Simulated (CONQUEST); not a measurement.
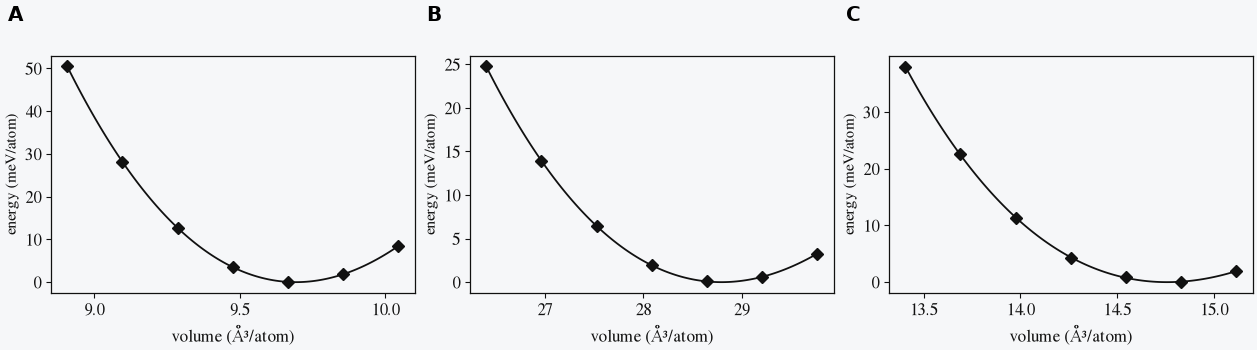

Each panel shows the energy against volume for one of these solids: BN, Fmm2 (No. 42); BeS, F-43m (No. 216); CaCl₂, Pnnm (No. 58).

Calculation (CONQUEST 1.3): DFT in numerical atomic orbitals with pseudopotentials, no spin polarisation; energies at scaled volumes of the given cell, shape and fractions fixed, counted from the fit's minimum, third-order Birch-Murnaghan fit. Level: PBE.

Question: Match the panels to the solids.

Answer: A is BN (energy from 0.02 meV/atom to 50.46 meV/atom, V0 9.693 Å³/atom, B0 224 GPa); B is CaCl₂ (energy from 0.09 meV/atom to 24.76 meV/atom, V0 28.8 Å³/atom, B0 33.8 GPa); C is BeS (energy from 0.10 meV/atom to 37.97 meV/atom, V0 14.76 Å³/atom, B0 76.5 GPa).

For BN, limits of the calculation: shape and atomic fractions are frozen while scaling, which makes layered, chain and framework solids too stiff.

For CaCl₂, limits of the calculation: shape and atomic fractions are frozen while scaling, which makes layered, chain and framework solids too stiff.

Run times: 3 timed runs behind this (PBE equation of state) needed 6.5 to 21 min of wall time each, on one thread of Intel Xeon Platinum 8259CL (Skylake/Cascade Lake) or Intel Xeon Platinum 8375C (Ice Lake). The hosts were shared, so the times are rough.
